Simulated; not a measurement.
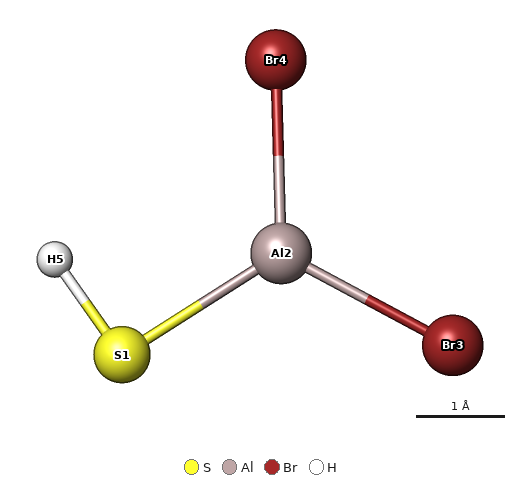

**Figure 1.** The input geometry (ball-and-stick view, seen at a tilt; atoms are numbered from 1 in the order of the input). Sticks mark near contacts. Bond lengths as drawn: Al–Br 2.23 to 2.24 Å, Al–S 2.16 Å and H–S 1.35 Å.

# AlHSBr₂: molecular dynamics

System: AlHSBr₂, SMILES [SH][Al]([Br])[Br].
Method: RKS revPBE/def2-SVP.

The geometry comes from this level: PBE0-D4/def2-TZVP. Figures and captions count atoms from 1; the log counts them from 0 in places.

Input file:
```yaml
crystal:
  periodic: [false, false, false]
  atoms:
    - {symbol: S, position_ang: [0.019163, 1.707036, 0.307201]}
    - {symbol: Al, position_ang: [0.235393, -0.435832, 0.145476]}
    - {symbol: Br, position_ang: [1.717506, -1.466370, 1.462411]}
    - {symbol: Br, position_ang: [-0.994964, -1.613734, -1.307918]}
    - {symbol: H, position_ang: [-0.927198, 1.735299, -0.648671]}
basis:
  gaussian: {orbitals: def2-SVP}
hamiltonian: {xc: {name: revPBE}}
md: {timestep: 0.5 fs, n_steps: 20, ensemble: nve, temperature: 1500, initial_velocities: maxwell_boltzmann, seed: 802}
```

Command:
```bash
dft run in.yaml --threads 4 --pin off --events-out ev --progress --plain --max-ram 10444MiB
```

Log:
```
Functional definition: revPBE
  name "revPBE"
  cite "Zhang & Yang, Phys. Rev. Lett. 80, 890 (1998) doi:10.1103/PhysRevLett.80.890"
  cite "Perdew, Burke & Ernzerhof, Phys. Rev. Lett. 77, 3865 (1996) doi:10.1103/PhysRevLett.77.3865"
  parameter kappa = 1.245
  parameter beta = 0.06672455060314922
  exchange = pbe_x(kappa = kappa, mu = beta*pi^2/3)
  correlation = pbe_c(beta = beta)
1146 factors; their error is unknown
mean field evaluation 1: about -157507.3941 eV, gradient 1.8e1 eV
mean field evaluation 2: about -157506.6737 eV, gradient 2.3e1 eV
mean field evaluation 4: about -157508.3503 eV, gradient 1.2e0 eV
mean field evaluation 8: about -157508.3527 eV, gradient 1.7e-2 eV
mean field evaluation 16: about -157508.2179 eV, gradient 4.2e-5 eV
mean field -157508.21789433 eV, -5788.3202447120 hartree, gradient 4.2e-5 eV, S^2 0.000000; 0 other end points of the search recorded, 0 dependent functions left out
the calculation of the forces begins
reference -157508.21793547 eV, -5788.3202462240 hartree; 50, 50 occupied and 55, 55 virtual orbitals, 1146 factors
md step     0: t =     0.00 fs  T =  1500.0 K  F+E_penalty+E_count = -157508.21789433 eV  E_kin = 0.581670 eV  conserved = -157507.63622434 eV  (24 SCF iters)
these checks for a lower state are left out or cut short: starts, cluster_reference, orbital_swaps, neighbouring_geometries, increment
1146 factors; their error is unknown
mean field -157508.22239308 eV, -5788.3204100379 hartree, gradient 5.8e-5 eV, S^2 0.000000; 0 other end points of the search recorded, 0 dependent functions left out
[... from here on the field's lines of each further geometry are left out, up to the last ...]
md step     1: t =     0.50 fs  T =  1511.5 K  F+E_penalty+E_count = -157508.22239308 eV  E_kin = 0.586138 eV  conserved = -157507.63625528 eV  (24 SCF iters)
md step     2: t =     1.00 fs  T =  1520.9 K  F+E_penalty+E_count = -157508.22605641 eV  E_kin = 0.589762 eV  conserved = -157507.63629416 eV  (25 SCF iters)
md step     3: t =     1.50 fs  T =  1526.6 K  F+E_penalty+E_count = -157508.22832930 eV  E_kin = 0.592000 eV  conserved = -157507.63632941 eV  (25 SCF iters)
md step     4: t =     2.00 fs  T =  1527.6 K  F+E_penalty+E_count = -157508.22872121 eV  E_kin = 0.592370 eV  conserved = -157507.63635121 eV  (25 SCF iters)
md step     5: t =     2.50 fs  T =  1523.0 K  F+E_penalty+E_count = -157508.22695263 eV  E_kin = 0.590598 eV  conserved = -157507.63635461 eV  (24 SCF iters)
md step     6: t =     3.00 fs  T =  1513.0 K  F+E_penalty+E_count = -157508.22303208 eV  E_kin = 0.586693 eV  conserved = -157507.63633922 eV  (24 SCF iters)
md step     7: t =     3.50 fs  T =  1498.1 K  F+E_penalty+E_count = -157508.21725685 eV  E_kin = 0.580947 eV  conserved = -157507.63630965 eV  (25 SCF iters)
md step     8: t =     4.00 fs  T =  1479.9 K  F+E_penalty+E_count = -157508.21014520 eV  E_kin = 0.573873 eV  conserved = -157507.63627192 eV  (25 SCF iters)
md step     9: t =     4.50 fs  T =  1459.8 K  F+E_penalty+E_count = -157508.20233399 eV  E_kin = 0.566100 eV  conserved = -157507.63623349 eV  (24 SCF iters)
md step    10: t =     5.00 fs  T =  1439.6 K  F+E_penalty+E_count = -157508.19446295 eV  E_kin = 0.558262 eV  conserved = -157507.63620129 eV  (25 SCF iters)
md step    11: t =     5.50 fs  T =  1420.6 K  F+E_penalty+E_count = -157508.18706937 eV  E_kin = 0.550890 eV  conserved = -157507.63617930 eV  (25 SCF iters)
md step    12: t =     6.00 fs  T =  1403.7 K  F+E_penalty+E_count = -157508.18051210 eV  E_kin = 0.544341 eV  conserved = -157507.63617086 eV  (25 SCF iters)
md step    13: t =     6.50 fs  T =  1389.3 K  F+E_penalty+E_count = -157508.17492325 eV  E_kin = 0.538747 eV  conserved = -157507.63617667 eV  (24 SCF iters)
md step    14: t =     7.00 fs  T =  1377.1 K  F+E_penalty+E_count = -157508.17019756 eV  E_kin = 0.534002 eV  conserved = -157507.63619532 eV  (24 SCF iters)
md step    15: t =     7.50 fs  T =  1366.2 K  F+E_penalty+E_count = -157508.16601678 eV  E_kin = 0.529794 eV  conserved = -157507.63622320 eV  (25 SCF iters)
md step    16: t =     8.00 fs  T =  1355.5 K  F+E_penalty+E_count = -157508.16190890 eV  E_kin = 0.525654 eV  conserved = -157507.63625497 eV  (25 SCF iters)
md step    17: t =     8.50 fs  T =  1343.7 K  F+E_penalty+E_count = -157508.15733737 eV  E_kin = 0.521054 eV  conserved = -157507.63628379 eV  (25 SCF iters)
md step    18: t =     9.00 fs  T =  1329.4 K  F+E_penalty+E_count = -157508.15181228 eV  E_kin = 0.515510 eV  conserved = -157507.63630223 eV  (25 SCF iters)
md step    19: t =     9.50 fs  T =  1311.8 K  F+E_penalty+E_count = -157508.14500762 eV  E_kin = 0.508704 eV  conserved = -157507.63630400 eV  (26 SCF iters)
the calculation of the forces begins
reference -157508.13690056 eV, -5788.3172682459 hartree; 50, 50 occupied and 55, 55 virtual orbitals, 1146 factors
1146 factors; their error is unknown
mean field -157508.13685991 eV, -5788.3172667520 hartree, gradient 5.8e-5 eV, S^2 0.000000; 1 other end points of the search recorded, 0 dependent functions left out
the calculation of the forces begins
reference -157508.13690056 eV, -5788.3172682459 hartree; 50, 50 occupied and 55, 55 virtual orbitals, 1146 factors
md step    20: t =    10.00 fs  T =  1290.9 K  F+E_penalty+E_count = -157508.13685991 eV  E_kin = 0.500574 eV  conserved = -157507.63628596 eV  (26 SCF iters)
```

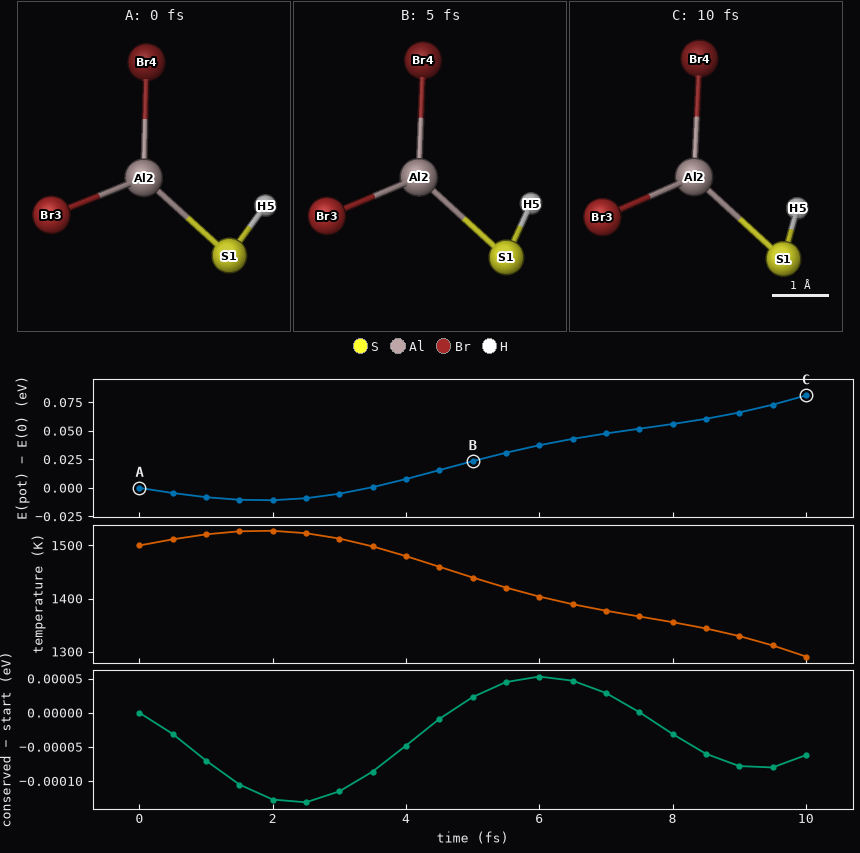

**Figure 2.** Frames of the molecular dynamics (ball-and-stick, seen at an oblique angle) above the curves, on which the letters mark them. The trajectory kept here has 21 frames over 10 fs. The temperature starts at 1500 K, ranges from 1291 to 1528 K and averages 1366 K over the second half. The potential energy ends 0.081 eV above its first value. The conserved quantity stays within 0.00018 eV. After an unweighted best fit of the last frame on the first, the root-mean-square displacement is 0.15 Å.

```
Total energy: -157508.13690056 eV, -5788.3172682459 hartree
Atom 0 at     0.026202     1.771241     0.349503 Å, force     0.074719    -1.020599    -0.277622 eV/Å
Atom 1 at     0.250850    -0.462367     0.133196 Å, force    -0.110806     0.578235     0.204040 eV/Å
Atom 2 at     1.753803    -1.458922     1.500465 Å, force     0.000046    -0.131222    -0.019585 eV/Å
Atom 3 at    -1.043667    -1.636357    -1.356137 Å, force     0.238269     0.185855     0.201713 eV/Å
Atom 4 at    -0.581464     1.606445    -0.859694 Å, force    -0.202229     0.387731    -0.108546 eV/Å
Dipole moment:    -0.077911     0.060676    -0.156778 e Å
```

Trajectory as extended XYZ (Å, eV, eV/Å), 21 frames, from step=0 to step=20:
```
5
Properties=species:S:1:pos:R:3:forces:R:3 step=0 time_fs=0.0 energy=-157508.21789 temperature=1500.0
S     0.0192    1.7070    0.3072    0.2868   0.4645   0.3728
Al    0.2354   -0.4358    0.1455    0.0202  -0.0683   0.0088
Br    1.7175   -1.4664    1.4624    0.3051  -0.2008   0.2732
Br   -0.9950   -1.6137   -1.3079   -0.2612  -0.2485  -0.3088
H    -0.9272    1.7353   -0.6487   -0.3509   0.0531  -0.3460
5
Properties=species:S:1:pos:R:3:forces:R:3 step=1 time_fs=0.5 energy=-157508.22239 temperature=1511.5
S     0.0197    1.7104    0.3096    0.2260   0.3705   0.2946
Al    0.2362   -0.4374    0.1448    0.0187  -0.0186   0.0196
Br    1.7193   -1.4659    1.4643    0.2904  -0.1995   0.2603
Br   -0.9974   -1.6148   -1.3103   -0.2360  -0.2248  -0.2825
H    -0.9121    1.7239   -0.6650   -0.2990   0.0724  -0.2920
5
Properties=species:S:1:pos:R:3:forces:R:3 step=2 time_fs=1.0 energy=-157508.22606 temperature=1520.9
S     0.0202    1.7137    0.3120    0.1407   0.2769   0.1857
Al    0.2370   -0.4389    0.1441    0.0163   0.0302   0.0306
Br    1.7210   -1.4655    1.4661    0.2758  -0.1981   0.2473
Br   -0.9998   -1.6159   -1.3127   -0.2109  -0.2015  -0.2564
H    -0.8977    1.7127   -0.6821   -0.2220   0.0925  -0.2071
5
Properties=species:S:1:pos:R:3:forces:R:3 step=3 time_fs=1.5 energy=-157508.22833 temperature=1526.6
S     0.0207    1.7171    0.3144    0.0395   0.1828   0.0526
Al    0.2377   -0.4404    0.1434    0.0131   0.0781   0.0415
Br    1.7228   -1.4651    1.4680    0.2613  -0.1966   0.2341
Br   -1.0022   -1.6171   -1.3151   -0.1858  -0.1787  -0.2304
H    -0.8839    1.7017   -0.6997   -0.1281   0.1143  -0.0979
5
Properties=species:S:1:pos:R:3:forces:R:3 step=4 time_fs=2.0 energy=-157508.22872 temperature=1527.6
S     0.0212    1.7205    0.3169   -0.0686   0.0879  -0.0962
Al    0.2385   -0.4419    0.1428    0.0091   0.1248   0.0524
Br    1.7246   -1.4647    1.4699    0.2467  -0.1949   0.2208
Br   -1.0046   -1.6182   -1.3175   -0.1607  -0.1562  -0.2046
H    -0.8703    1.6910   -0.7175   -0.0265   0.1384   0.0276
5
Properties=species:S:1:pos:R:3:forces:R:3 step=5 time_fs=2.5 energy=-157508.22695 temperature=1523.0
S     0.0217    1.7239    0.3193   -0.1754  -0.0078  -0.2519
Al    0.2393   -0.4434    0.1421    0.0043   0.1701   0.0632
Br    1.7264   -1.4643    1.4717    0.2321  -0.1930   0.2074
Br   -1.0071   -1.6193   -1.3199   -0.1357  -0.1341  -0.1790
H    -0.8569    1.6806   -0.7352    0.0747   0.1648   0.1603
5
Properties=species:S:1:pos:R:3:forces:R:3 step=6 time_fs=3.0 energy=-157508.22303 temperature=1513.0
S     0.0222    1.7273    0.3217   -0.2738  -0.1038  -0.4059
Al    0.2401   -0.4449    0.1414   -0.0011   0.2139   0.0738
Br    1.7282   -1.4639    1.4736    0.2175  -0.1910   0.1937
Br   -1.0095   -1.6205   -1.3223   -0.1107  -0.1122  -0.1534
H    -0.8432    1.6706   -0.7526    0.1681   0.1930   0.2918
5
Properties=species:S:1:pos:R:3:forces:R:3 step=7 time_fs=3.5 energy=-157508.21726 temperature=1498.1
S     0.0227    1.7307    0.3241   -0.3585  -0.1991  -0.5507
Al    0.2409   -0.4464    0.1408   -0.0072   0.2559   0.0843
Br    1.7300   -1.4635    1.4755    0.2028  -0.1886   0.1797
Br   -1.0120   -1.6216   -1.3247   -0.0857  -0.0905  -0.1278
H    -0.8292    1.6610   -0.7693    0.2486   0.2224   0.4145
5
Properties=species:S:1:pos:R:3:forces:R:3 step=8 time_fs=4.0 energy=-157508.21014 temperature=1479.9
S     0.0232    1.7341    0.3264   -0.4259  -0.2929  -0.6802
Al    0.2417   -0.4478    0.1401   -0.0137   0.2959   0.0947
Br    1.7318   -1.4631    1.4774    0.1880  -0.1861   0.1656
Br   -1.0144   -1.6227   -1.3271   -0.0608  -0.0689  -0.1023
H    -0.8145    1.6520   -0.7849    0.3123   0.2521   0.5222
5
Properties=species:S:1:pos:R:3:forces:R:3 step=9 time_fs=4.5 energy=-157508.20233 temperature=1459.8
S     0.0236    1.7375    0.3287   -0.4740  -0.3841  -0.7895
Al    0.2425   -0.4493    0.1395   -0.0205   0.3337   0.1050
Br    1.7336   -1.4628    1.4793    0.1731  -0.1832   0.1512
Br   -1.0169   -1.6239   -1.3295   -0.0358  -0.0475  -0.0769
H    -0.7991    1.6436   -0.7993    0.3572   0.2812   0.6102
5
Properties=species:S:1:pos:R:3:forces:R:3 step=10 time_fs=5.0 energy=-157508.19446 temperature=1439.6
S     0.0240    1.7408    0.3309   -0.5018  -0.4718  -0.8752
Al    0.2433   -0.4507    0.1388   -0.0277   0.3691   0.1152
Br    1.7354   -1.4624    1.4812    0.1581  -0.1801   0.1366
Br   -1.0193   -1.6250   -1.3319   -0.0109  -0.0261  -0.0514
H    -0.7829    1.6359   -0.8123    0.3823   0.3088   0.6748
5
Properties=species:S:1:pos:R:3:forces:R:3 step=11 time_fs=5.5 energy=-157508.18707 temperature=1420.6
S     0.0244    1.7441    0.3331   -0.5094  -0.5550  -0.9347
Al    0.2440   -0.4520    0.1382   -0.0351   0.4021   0.1253
Br    1.7372   -1.4620    1.4831    0.1429  -0.1766   0.1218
Br   -1.0217   -1.6261   -1.3344    0.0141  -0.0047  -0.0260
H    -0.7657    1.6289   -0.8236    0.3875   0.3342   0.7136
5
Properties=species:S:1:pos:R:3:forces:R:3 step=12 time_fs=6.0 energy=-157508.18051 temperature=1403.7
S     0.0247    1.7473    0.3352   -0.4975  -0.6329  -0.9664
Al    0.2448   -0.4533    0.1376   -0.0426   0.4323   0.1354
Br    1.7391   -1.4616    1.4851    0.1276  -0.1728   0.1067
Br   -1.0242   -1.6273   -1.3368    0.0391   0.0167  -0.0006
H    -0.7476    1.6227   -0.8333    0.3734   0.3566   0.7249
5
Properties=species:S:1:pos:R:3:forces:R:3 step=13 time_fs=6.5 energy=-157508.17492 temperature=1389.3
S     0.0250    1.7505    0.3372   -0.4671  -0.7047  -0.9693
Al    0.2456   -0.4546    0.1370   -0.0503   0.4599   0.1453
Br    1.7409   -1.4613    1.4870    0.1121  -0.1688   0.0915
Br   -1.0266   -1.6284   -1.3392    0.0640   0.0381   0.0249
H    -0.7286    1.6174   -0.8412    0.3411   0.3755   0.7076
5
Properties=species:S:1:pos:R:3:forces:R:3 step=14 time_fs=7.0 energy=-157508.17020 temperature=1377.1
S     0.0252    1.7537    0.3391   -0.4198  -0.7700  -0.9429
Al    0.2464   -0.4559    0.1364   -0.0581   0.4846   0.1551
Br    1.7427   -1.4609    1.4889    0.0965  -0.1644   0.0760
Br   -1.0291   -1.6296   -1.3416    0.0890   0.0596   0.0503
H    -0.7088    1.6130   -0.8474    0.2923   0.3902   0.6614
5
Properties=species:S:1:pos:R:3:forces:R:3 step=15 time_fs=7.5 energy=-157508.16602 temperature=1366.2
S     0.0254    1.7568    0.3410   -0.3574  -0.8284  -0.8876
Al    0.2471   -0.4571    0.1358   -0.0661   0.5065   0.1647
Br    1.7446   -1.4606    1.4908    0.0808  -0.1597   0.0604
Br   -1.0315   -1.6307   -1.3441    0.1140   0.0810   0.0757
H    -0.6883    1.6095   -0.8520    0.2287   0.4005   0.5869
5
Properties=species:S:1:pos:R:3:forces:R:3 step=16 time_fs=8.0 energy=-157508.16191 temperature=1355.5
S     0.0256    1.7598    0.3428   -0.2825  -0.8796  -0.8049
Al    0.2479   -0.4582    0.1353   -0.0743   0.5258   0.1739
Br    1.7464   -1.4602    1.4928    0.0649  -0.1546   0.0446
Br   -1.0340   -1.6318   -1.3465    0.1390   0.1023   0.1011
H    -0.6672    1.6069   -0.8552    0.1529   0.4062   0.4853
5
Properties=species:S:1:pos:R:3:forces:R:3 step=17 time_fs=8.5 energy=-157508.15734 temperature=1343.7
S     0.0258    1.7628    0.3445   -0.1979  -0.9238  -0.6973
Al    0.2486   -0.4593    0.1347   -0.0828   0.5424   0.1826
Br    1.7483   -1.4599    1.4947    0.0489  -0.1493   0.0287
Br   -1.0364   -1.6330   -1.3489    0.1639   0.1235   0.1264
H    -0.6458    1.6054   -0.8573    0.0679   0.4072   0.3596
5
Properties=species:S:1:pos:R:3:forces:R:3 step=18 time_fs=9.0 energy=-157508.15181 temperature=1329.4
S     0.0259    1.7657    0.3462   -0.1072  -0.9615  -0.5690
Al    0.2494   -0.4604    0.1342   -0.0916   0.5565   0.1907
Br    1.7501   -1.4596    1.4966    0.0327  -0.1436   0.0127
Br   -1.0388   -1.6341   -1.3513    0.1888   0.1446   0.1516
H    -0.6242    1.6048   -0.8585   -0.0227   0.4039   0.2141
5
Properties=species:S:1:pos:R:3:forces:R:3 step=19 time_fs=9.5 energy=-157508.14501 temperature=1311.8
S     0.0261    1.7685    0.3479   -0.0147  -0.9933  -0.4264
Al    0.2501   -0.4614    0.1337   -0.1010   0.5684   0.1979
Br    1.7520   -1.4592    1.4985    0.0164  -0.1376  -0.0034
Br   -1.0413   -1.6352   -1.3537    0.2136   0.1654   0.1767
H    -0.6027    1.6051   -0.8591   -0.1143   0.3971   0.0552
5
Properties=species:S:1:pos:R:3:forces:R:3 step=20 time_fs=10.0 energy=-157508.13686 temperature=1290.9
S     0.0262    1.7712    0.3495    0.0747  -1.0206  -0.2776
Al    0.2509   -0.4624    0.1332   -0.1108   0.5782   0.2040
Br    1.7538   -1.4589    1.5005    0.0000  -0.1312  -0.0196
Br   -1.0437   -1.6364   -1.3561    0.2383   0.1859   0.2017
H    -0.5815    1.6064   -0.8597   -0.2022   0.3877  -0.1085
```

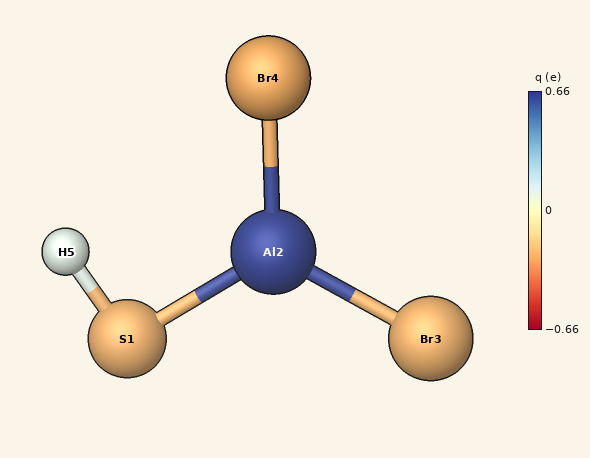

**Figure 3.** Mulliken charges, as the colour of each atom (ball-and-stick view, seen at a tilt; atoms are numbered from 1 in the order of the input). By element: S −0.24, Al +0.62, Br −0.25 to −0.23 and H +0.10 e.

Key numbers:

| quantity | value |
| --- | --- |
| outcome | finished |
| mean temperature over the second half | 1366 K |
| trajectory | 20 steps, 10 fs |
| ensemble | nve |
| temperature in the input | 1500 K |
| time step | 0.5 fs |
| potential energy (last step) | −157508.1369 eV |
| SCF solution under orbital rotations (last step) | stable |
| largest force (length of the vector) (last step) | 1.060 eV/Å |
| dipole moment (last step) | 0.89 D |
| hardware | 4 threads of Arm Neoverse V2, 23 GiB of memory available, shared host |
| wall time | 17 s (CPU time 61 s) |
| peak memory | 0.16 GiB |

So short a trajectory is not equilibrated.
